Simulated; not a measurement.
# Relaxation around H on the F site in ScF₃

H on the F site in ScF₃, a crystal with space group R3̄c: charge state −1, in a supercell of 64 atoms whose total spin moment was set to 1 μB. The atoms were relaxed with PBEsol.

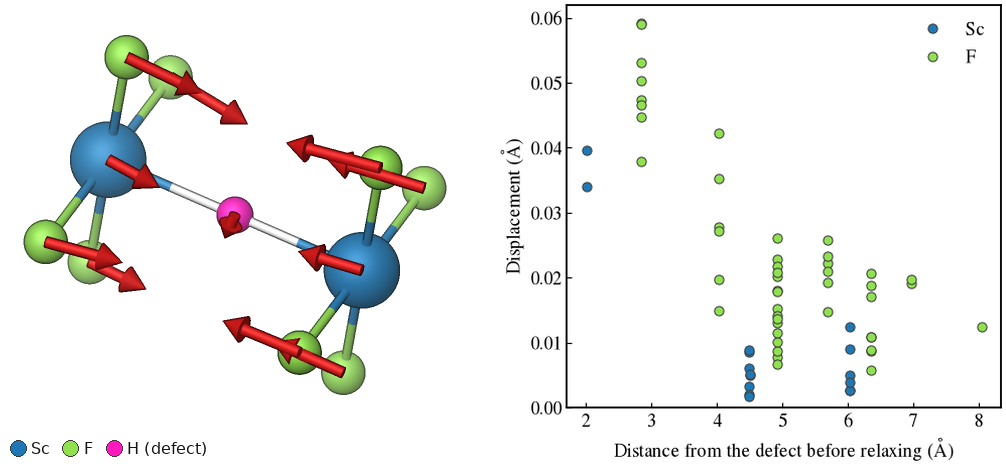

Left: the surroundings of the defect before relaxing, with arrows 25 times as long as the displacements. Right: how far each other atom moves.

The nearest neighbours of the H atom are two Sc. Their distance from it shrinks from 2.01 to 1.97 Å on average. The largest displacement of another atom is 0.06 Å; beyond 5.7 Å, half the shortest distance between a defect and its periodic image, no atom moves by more than 0.03 Å.

Cost of the run (relaxation of atoms, PBEsol, spin-polarised, Sc16HF47, 64 atoms, charge -1, k-mesh 1×1×1, cutoff 420 eV): 5.4 min of wall time on 4 threads of Arm Neoverse V1, shared host.
